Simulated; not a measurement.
## MgO: geometry relaxation (part 1 of 2)

MgO (Fm-3m, 2 atoms in the cell), computed with DFT LDA, scalar-relativistic, plane waves, PAW, no spin polarisation.

The structure derives from an entry of the Crystallography Open Database. It belongs to a series of runs on one base structure; here: relaxed at 16 GPa.

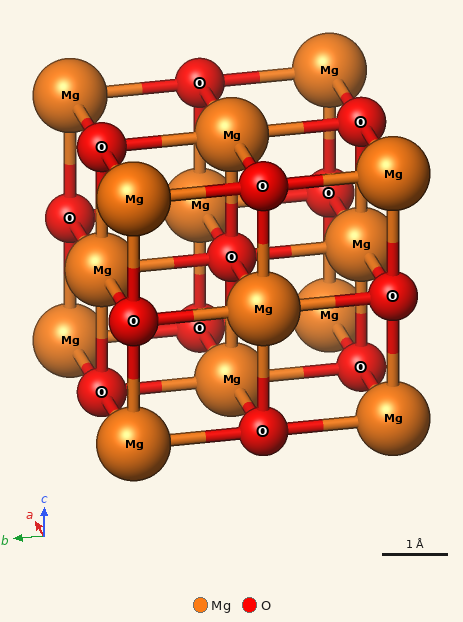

**Figure 1.** The structure as given in the input (ball-and-stick view of the cell 4 times as large as that of the calculation, set on its symmetry axes, seen at an oblique angle). Near neighbours in the crystal (not all of them lie inside the picture): Mg has 6 O at 2.08 Å; O has 6 Mg at 2.08 Å.

### Summary

```tsv
quantity	value
outcome	converged
space group (tolerance 0.01 Å)	Fm-3m (225)
electrons treated	16
free energy	−2460.0020 eV
Fermi energy	9.303 eV
gap on the k-point mesh	5.88 eV
pressure	15.99 GPa
final volume	16.62 Å³
largest force (length of the vector) at the end	under 0.001 eV/Å
final cell	a = 2.865 Å, b = 2.865 Å, c = 2.865 Å, α = 60.00°, β = 60.00°, γ = 60.00°
hardware	1 thread of Intel Xeon @ 2.50GHz (Skylake/Cascade Lake), 189 GiB of memory available, shared host
wall time	16 s
peak memory	0.28 GiB
```

The cell was relaxed to the target pressure of the input; what is minimised is then the enthalpy E + pV.

### The input
```yaml
crystal:
  lattice:
    - [0.0, 2.0795508132, 2.0795508132]
    - [2.0795508132, 0.0, 2.0795508132]
    - [2.0795508132, 2.0795508132, 0.0]
  atoms:
    - { symbol: Mg, position: [0.0, 0.0, 0.0] }
    - { symbol: O, position: [0.5, 0.5, 0.5] }
basis:
  ecutwfc: 420
kpoints:
  mp_grid: { grid: [10, 10, 10] }
hamiltonian:
  xc: lda
scf:
  occupations: { method: fixed }
output:
  forces: true
  stress: true
  eigenvalues: true
relax:
  adjacent_minimum: "off"
  f_tol: 0.001
  max_steps: 60
  cell: { stress_tol: 0.02, p_target: 16.0 }
```

Launched with:
```bash
dft run input.yaml --threads 1 --pin off --max-ram 3072MiB --backend cpu --events-out ev --progress --plain --runs-dir out
```

### Log
```
Engine: dft, x86_64-unknown-linux-gnu
Pseudopotentials: kind: paw
Pseudopotential: Mg, paw, valence charge 10, recommended cutoff 420 eV (normal), Mg.paw
Pseudopotential: O, paw, valence charge 6, recommended cutoff 420 eV (normal), O.paw
Functional definition: SPW92
  exchange = slater_x
  correlation = pw_c
Crystal: 2 atoms, lattice volume = 17.986 Å³
Basis set: ecut = 420 eV, 339 PW (Γ)
Bands: 12, of which v1, the nominal top of the filled ones, is band 8 counted from 1 (7 counted from 0)
Symmetry: 48 space group operations
Space group: Fm-3m (ITA 225), of the structure as read, at distance tolerance 2.6e-5 Å
k-points: 47 of 1000
Non-local potential: Mg, projectors of the file, l = 0: 3, l = 1: 2, l = 2: 1
Non-local potential: O, projectors of the file, l = 0: 2, l = 1: 2, l = 2: 1
PAW form: soft (Blöchl's): semilocal exchange-correlation on the pseudo side does not see the compensation charge
PAW frozen core: Mg, regenerated for the run's functional, and the local potential with it (the file was generated under x = pbe(κ = 0.804, μ = 0.2195149727645171), c = pbe(β = 0.06672455060314922))
PAW frozen core: O, regenerated for the run's functional, and the local potential with it (the file was generated under x = pbe(κ = 0.804, μ = 0.2195149727645171), c = pbe(β = 0.06672455060314922))
PAW one-centre angular grid: Mg, 110 points (default); XC on 64 Gauss nodes
PAW one-centre angular grid: O, 110 points (default); XC on 64 Gauss nodes
Initial density: superposition of atomic densities (neutral atoms: chi_scale 0, normalization atom), corrected by the library's trained network
Initial wavefunctions: pseudopotential atomic-orbital guess
Functional: x = slater, c = lda
SCF iter   1: F=—  HF=-2460.083347 eV  |F-HF|=—  |Δ(HF+E_count)|=         —  Δρ=1.80e-2  dr2=4.59e-2  ethr=1.77e-3  ⟨swp⟩=4.7  Hψ=2968  notcnv=0  defer=80
preconditioner: auto → none  [insulator: Δε(μ)=4.883 eV  Ē_g=18.541 eV  n_scr=8 (ndim 8)  ℏωp=24.8 eV  f_vac=0.000  ε∞_Penn≈2.8]
SCF iter   2: F=—  HF=-2460.068442 eV  |F-HF|=—  |Δ(HF+E_count)|=   1.49e-2  Δρ=8.92e-3  dr2=7.39e-3  ethr=2.87e-4  ⟨swp⟩=2.5  Hψ=1184  notcnv=0  defer=91
SCF iter   3: F=—  HF=-2460.065733 eV  |F-HF|=—  |Δ(HF+E_count)|=   2.71e-3  Δρ=1.95e-3  dr2=3.80e-4  ethr=4.62e-5  ⟨swp⟩=2.0  Hψ=828  notcnv=0  defer=92
SCF iter   4: F=—  HF=-2460.065516 eV  |F-HF|=—  |Δ(HF+E_count)|=   2.17e-4  Δρ=4.20e-4  dr2=1.39e-5  ethr=2.37e-6  ⟨swp⟩=2.1  Hψ=962  notcnv=0  defer=83
SCF iter   5: F=—  HF=-2460.065511 eV  |F-HF|=—  |Δ(HF+E_count)|=   5.32e-6  Δρ=2.54e-5  dr2=7.26e-8  ethr=8.71e-8  ⟨swp⟩=2.0  Hψ=884  notcnv=0
SCF iter   6: F=-2460.065510 eV  HF=-2460.065510 eV  |F-HF|=1.31e-10  |Δ(HF+E_count)|=   2.35e-8  Δρ=2.31e-6  dr2=5.10e-10  ethr=4.54e-10  ⟨swp⟩=3.7  Hψ=2746  notcnv=0
SCF 1 converged in 6 iterations: F = -2460.065510 eV  dr2 = 5.10e-10
  greatest PAW one-centre occupation: 1.000 electrons in one spin orbital (limit 2), on the Mg atom at site 0 (counted from 0), in its partial waves of l = 1
relax step   1: F+E_penalty+E_count = -2460.06551050 eV  Δ(F+E_penalty+E_count) = +0.000e0 eV  max|allowed force component| = 1.075e-29 eV/Å  Δτ_max = 0.0000 Å  P = -0.001 GPa  Ω = 17.986 Å³  (6 SCF iters, dr2 threshold 1.00e-7 eV, accepted)
Crystal: 2 atoms, lattice volume = 17.326 Å³
Basis set: ecut = 420 eV, 331 PW (Γ)
Initial density: handed on by an earlier stage of this run
Initial wavefunctions: those handed on with the density
iter 1 solved again at ethr=1.60e-5 eV; its pass at ethr=3.10e-3 eV (dr2=2.56e-3 eV) is discarded
SCF iter   1: F=—  HF=-2460.055415 eV  |F-HF|=—  |Δ(HF+E_count)|=         —  Δρ=4.47e-3  dr2=2.63e-3  ethr=1.60e-5  ⟨swp⟩=1.1  Hψ=3497  notcnv=0  defer=36
preconditioner: auto → none  [insulator: Δε(μ)=5.456 eV  Ē_g=19.142 eV  n_scr=8 (ndim 8)  ℏωp=25.2 eV  f_vac=0.000  ε∞_Penn≈2.7]
SCF iter   2: F=—  HF=-2460.054715 eV  |F-HF|=—  |Δ(HF+E_count)|=   7.01e-4  Δρ=2.08e-3  dr2=4.67e-4  ethr=1.60e-5  ⟨swp⟩=2.0  Hψ=844  notcnv=0  defer=92
SCF iter   3: F=—  HF=-2460.054572 eV  |F-HF|=—  |Δ(HF+E_count)|=   1.43e-4  Δρ=5.90e-4  dr2=3.11e-5  ethr=2.92e-6  ⟨swp⟩=2.0  Hψ=810  notcnv=0  defer=88
SCF iter   4: F=—  HF=-2460.054565 eV  |F-HF|=—  |Δ(HF+E_count)|=   7.37e-6  Δρ=1.07e-4  dr2=8.80e-7  ethr=1.94e-7  ⟨swp⟩=2.0  Hψ=752  notcnv=0
SCF iter   5: F=-2460.054565 eV  HF=-2460.054565 eV  |F-HF|=2.57e-9  |Δ(HF+E_count)|=   1.19e-8  Δρ=8.32e-6  dr2=4.43e-9  ethr=1.25e-9  ⟨swp⟩=6.0  Hψ=3031  notcnv=0
SCF 2 converged in 5 iterations: F = -2460.054565 eV  dr2 = 4.43e-9
  greatest PAW one-centre occupation: 1.001 electrons in one spin orbital (limit 2), on the Mg atom at site 0 (counted from 0), in its partial waves of l = 1
relax step   2: F+E_penalty+E_count = -2460.05456461 eV  Δ(F+E_penalty+E_count) = +1.095e-2 eV  max|allowed force component| = 2.079e-30 eV/Å  Δτ_max = 0.0000 Å  P = +7.279 GPa  Ω = 17.326 Å³  energy of the carried Pulay correction = +3.609e-3 eV  (5 SCF iters, dr2 threshold 2.00e-7 eV, accepted)
Crystal: 2 atoms, lattice volume = 16.597 Å³
iter 1 solved again at ethr=2.52e-5 eV; its pass at ethr=3.10e-3 eV (dr2=4.04e-3 eV) is discarded
SCF iter   1: F=—  HF=-2460.005632 eV  |F-HF|=—  |Δ(HF+E_count)|=         —  Δρ=5.66e-3  dr2=4.05e-3  ethr=2.52e-5  ⟨swp⟩=1.0  Hψ=3523  notcnv=0  defer=8
preconditioner: auto → none  [insulator: Δε(μ)=5.937 eV  Ē_g=19.671 eV  n_scr=8 (ndim 8)  ℏωp=25.8 eV  f_vac=0.000  ε∞_Penn≈2.7]
SCF iter   2: F=—  HF=-2460.004502 eV  |F-HF|=—  |Δ(HF+E_count)|=   1.13e-3  Δρ=2.53e-3  dr2=6.39e-4  ethr=2.52e-5  ⟨swp⟩=2.0  Hψ=843  notcnv=0  defer=92
SCF iter   3: F=—  HF=-2460.004295 eV  |F-HF|=—  |Δ(HF+E_count)|=   2.07e-4  Δρ=6.76e-4  dr2=3.76e-5  ethr=4.00e-6  ⟨swp⟩=2.0  Hψ=819  notcnv=0  defer=91
SCF iter   4: F=—  HF=-2460.004283 eV  |F-HF|=—  |Δ(HF+E_count)|=   1.23e-5  Δρ=1.14e-4  dr2=9.10e-7  ethr=2.35e-7  ⟨swp⟩=2.0  Hψ=942  notcnv=0  defer=2
SCF iter   5: F=-2460.004282 eV  HF=-2460.004282 eV  |F-HF|=2.88e-9  |Δ(HF+E_count)|=   8.05e-8  Δρ=8.39e-6  dr2=4.20e-9  ethr=1.25e-9  ⟨swp⟩=6.0  Hψ=2936  notcnv=0
SCF 3 converged in 5 iterations: F = -2460.004282 eV  dr2 = 4.20e-9
relax step   3: F+E_penalty+E_count = -2460.00428248 eV  Δ(F+E_penalty+E_count) = +5.028e-2 eV  max|allowed force component| = 3.234e-29 eV/Å  Δτ_max = 0.0000 Å  P = +16.960 GPa  Ω = 16.597 Å³  energy of the carried Pulay correction = +7.759e-3 eV  (5 SCF iters, dr2 threshold 2.00e-7 eV, accepted)
Crystal: 2 atoms, lattice volume = 16.667 Å³
iter 1 solved again at ethr=2.83e-7 eV; its pass at ethr=3.10e-3 eV (dr2=4.54e-5 eV) is discarded
SCF iter   1: F=—  HF=-2460.011038 eV  |F-HF|=—  |Δ(HF+E_count)|=         —  Δρ=5.83e-4  dr2=4.35e-5  ethr=2.83e-7  ⟨swp⟩=2.0  Hψ=3147  notcnv=0
preconditioner: auto → none  [insulator: Δε(μ)=5.845 eV  Ē_g=19.579 eV  n_scr=8 (ndim 8)  ℏωp=25.7 eV  f_vac=0.000  ε∞_Penn≈2.7]
SCF iter   2: F=—  HF=-2460.011026 eV  |F-HF|=—  |Δ(HF+E_count)|=   1.20e-5  Δρ=2.62e-4  dr2=6.90e-6  ethr=2.72e-7  ⟨swp⟩=2.0  Hψ=790  notcnv=0  defer=8
SCF iter   3: F=—  HF=-2460.011023 eV  |F-HF|=—  |Δ(HF+E_count)|=   2.28e-6  Δρ=6.38e-5  dr2=3.38e-7  ethr=4.31e-8  ⟨swp⟩=2.0  Hψ=730  notcnv=0
SCF iter   4: F=-2460.011023 eV  HF=-2460.011023 eV  |F-HF|=1.65e-9  |Δ(HF+E_count)|=   1.09e-7  Δρ=1.02e-5  dr2=7.12e-9  ethr=1.25e-9  ⟨swp⟩=6.1  Hψ=2848  notcnv=0
SCF 4 converged in 4 iterations: F = -2460.011023 eV  dr2 = 7.12e-9
relax step   4: F+E_penalty+E_count = -2460.01102326 eV  Δ(F+E_penalty+E_count) = -6.741e-3 eV  max|allowed force component| = 3.484e-29 eV/Å  Δτ_max = 0.0000 Å  P = +15.952 GPa  Ω = 16.667 Å³  energy of the carried Pulay correction = +7.355e-3 eV  (4 SCF iters, dr2 threshold 2.00e-7 eV, accepted)
Crystal: 2 atoms, lattice volume = 16.663 Å³
iter 1 solved again at ethr=6.13e-10 eV; its pass at ethr=3.10e-3 eV (dr2=9.81e-8 eV) is discarded
SCF iter   1: F=—  HF=-2460.010709 eV  |F-HF|=—  |Δ(HF+E_count)|=         —  Δρ=2.88e-5  dr2=9.43e-8  ethr=6.13e-10  ⟨swp⟩=2.0  Hψ=3143  notcnv=0
preconditioner: auto → none  [insulator: Δε(μ)=5.852 eV  Ē_g=19.585 eV  n_scr=8 (ndim 8)  ℏωp=25.7 eV  f_vac=0.000  ε∞_Penn≈2.7]
SCF iter   2: F=—  HF=-2460.010709 eV  |F-HF|=—  |Δ(HF+E_count)|=   2.47e-8  Δρ=1.16e-5  dr2=1.61e-8  ethr=5.89e-10  ⟨swp⟩=2.0  Hψ=746  notcnv=0
SCF iter   3: F=-2460.010709 eV  HF=-2460.010709 eV  |F-HF|=5.41e-11  |Δ(HF+E_count)|=   5.19e-9  Δρ=8.81e-7  dr2=3.62e-11  ethr=3.66e-11  ⟨swp⟩=4.0  Hψ=1701  notcnv=0
SCF 5 converged in 3 iterations: F = -2460.010709 eV  dr2 = 3.62e-11
relax step   5: F+E_penalty+E_count = -2460.01070868 eV  Δ(F+E_penalty+E_count) = +3.146e-4 eV  max|allowed force component| = 5.851e-30 eV/Å  Δτ_max = 0.0000 Å  P = +15.999 GPa  Ω = 16.663 Å³  energy of the carried Pulay correction = +7.375e-3 eV  (3 SCF iters, dr2 threshold 5.85e-9 eV, accepted)
Initial wavefunctions: pseudopotential atomic-orbital guess (no wavefunctions were taken with the density)
iter 1 solved again at ethr=5.99e-8 eV; its pass at ethr=3.10e-3 eV (dr2=9.58e-6 eV) is discarded
SCF iter   1: F=—  HF=-2460.005847 eV  |F-HF|=—  |Δ(HF+E_count)|=         —  Δρ=6.54e-4  dr2=9.97e-6  ethr=5.99e-8  ⟨swp⟩=2.3  Hψ=4377  notcnv=0  defer=89
SCF iter   2: F=—  HF=-2460.005848 eV  |F-HF|=—  |Δ(HF+E_count)|=   1.90e-7  Δρ=3.00e-4  dr2=3.07e-6  ethr=5.99e-8  ⟨swp⟩=2.0  Hψ=749  notcnv=0  defer=68
SCF iter   3: F=—  HF=-2460.005846 eV  |F-HF|=—  |Δ(HF+E_count)|=   1.38e-6  Δρ=1.35e-4  dr2=4.79e-7  ethr=1.92e-8  ⟨swp⟩=2.0  Hψ=657  notcnv=0  defer=16
SCF iter   4: F=—  HF=-2460.005846 eV  |F-HF|=—  |Δ(HF+E_count)|=   3.58e-8  Δρ=7.60e-6  dr2=2.28e-9  ethr=3.00e-9  ⟨swp⟩=2.0  Hψ=752  notcnv=0  defer=1
SCF iter   5: F=—  HF=-2460.005846 eV  |F-HF|=—  |Δ(HF+E_count)|=  5.83e-10  Δρ=4.93e-7  dr2=1.84e-11  ethr=1.42e-11  ⟨swp⟩=2.0  Hψ=744  notcnv=0  defer=1
SCF iter   6: F=-2460.005846 eV  HF=-2460.005846 eV  |F-HF|=4.55e-13  |Δ(HF+E_count)|=  1.18e-11  Δρ=3.74e-8  dr2=1.42e-13  ethr=1.00e-12  ⟨swp⟩=6.0  Hψ=2660  notcnv=0
SCF 6 converged in 6 iterations: F = -2460.005846 eV  dr2 = 1.42e-13
relax step   6: F+E_penalty+E_count = -2460.00584631 eV  Δ(F+E_penalty+E_count) = +4.862e-3 eV  max|allowed force component| = 2.745e-30 eV/Å  Δτ_max = 0.0000 Å  P = +15.439 GPa  Ω = 16.663 Å³  stress off target by 5.61e-1 GPa  SCF on the basis re-selected at this cell (its energy is not comparable with the rows above)  (6 SCF iters)
basis re-selected at this cell: Δ(F+E_penalty+E_count) = +4.862e-3 eV, ΔP = -0.561 GPa vs the last step (what re-selecting the basis moved, of the pressure what is left beyond the Pulay correction that the steps carried, after the strain that the cell walked since its last selection, with what the two solves' SCF thresholds leave and, on support functions, any second-order correction that the steps lacked; it is no measure of the basis error at this ecutwfc). This SCF's stress stands 5.61e-1 GPa from its target on what of the cell is left free (relax.cell.stress_tol is 2.00e-2 GPa) and its largest allowed force component is 2.74e-30 eV/Å (relax.f_tol is 1.00e-3 eV/Å): not within both, so this SCF does not close the relaxation
Crystal: 2 atoms, lattice volume = 16.624 Å³
iter 1 solved again at ethr=9.10e-8 eV; its pass at ethr=3.10e-3 eV (dr2=1.46e-5 eV) is discarded
SCF iter   1: F=—  HF=-2460.002214 eV  |F-HF|=—  |Δ(HF+E_count)|=         —  Δρ=3.32e-4  dr2=1.39e-5  ethr=9.10e-8  ⟨swp⟩=1.9  Hψ=3108  notcnv=0
preconditioner: auto → none  [insulator: Δε(μ)=5.881 eV  Ē_g=19.617 eV  n_scr=8 (ndim 8)  ℏωp=25.8 eV  f_vac=0.000  ε∞_Penn≈2.7]
SCF iter   2: F=—  HF=-2460.002210 eV  |F-HF|=—  |Δ(HF+E_count)|=   3.85e-6  Δρ=1.48e-4  dr2=2.21e-6  ethr=8.71e-8  ⟨swp⟩=2.0  Hψ=746  notcnv=0
SCF iter   3: F=-2460.002210 eV  HF=-2460.002210 eV  |F-HF|=4.31e-8  |Δ(HF+E_count)|=   7.16e-7  Δρ=3.77e-5  dr2=1.13e-7  ethr=1.25e-9  ⟨swp⟩=4.8  Hψ=3103  notcnv=0
SCF 7 converged in 3 iterations: F = -2460.002210 eV  dr2 = 1.13e-7
```
